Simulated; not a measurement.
# Valence band of CdI₂ at several photon energies

CdI₂ (space group P3̄m1, No. 164), with a = 4.244 Å and c = 6.859 Å. A PBE calculation by the program (a plane-wave cutoff of 420 eV and 6 × 6 × 4 k-points); the density of states was taken on 12 × 12 × 6 k-points. Each shell's density of states is weighted with its atomic cross section and broadened (Gaussian of 0.3 eV, Lorentzian of 0.05 eV growing by 0.05 eV per eV of depth).

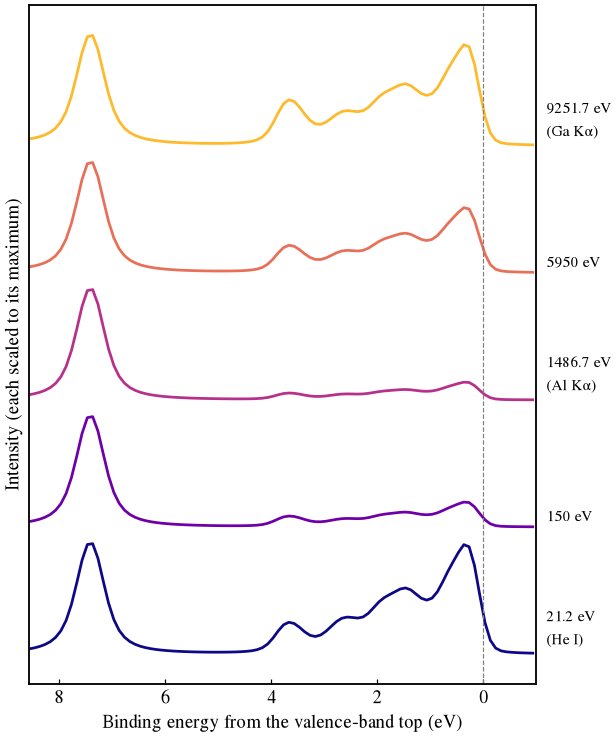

Shares of the plotted intensity:

| photon energy | Cd 4d (%) | I 5p (%) |
| --- | --- | --- |
| 21.2 eV (He I) | 30 | 70 |
| 150 eV | 65 | 32 |
| 1486.7 eV (Al Kα) | 73 | 25 |
| 5950 eV | 40 | 55 |
| 9251.7 eV (Ga Kα) | 28 | 64 |

Another strong line lies outside the plot: I 5s at 11.5 eV (with 5950 and 9251.7 eV photons).

Kohn–Sham levels stand in for ionisation energies here, which is an approximation. PBE puts filled localised shells such as Cd 4d too high; measured ones lie deeper as a rule. The run has no spin–orbit coupling, which matters for I.

The run (SCF, fields at the nuclei and DOS, PBE, CdI2, 3 atoms, k-mesh 6×6×4, cutoff 420 eV, dense mesh 12×12×6) took 4.4 s on 4 threads of Intel Xeon Platinum 8488C (Sapphire Rapids), shared host.
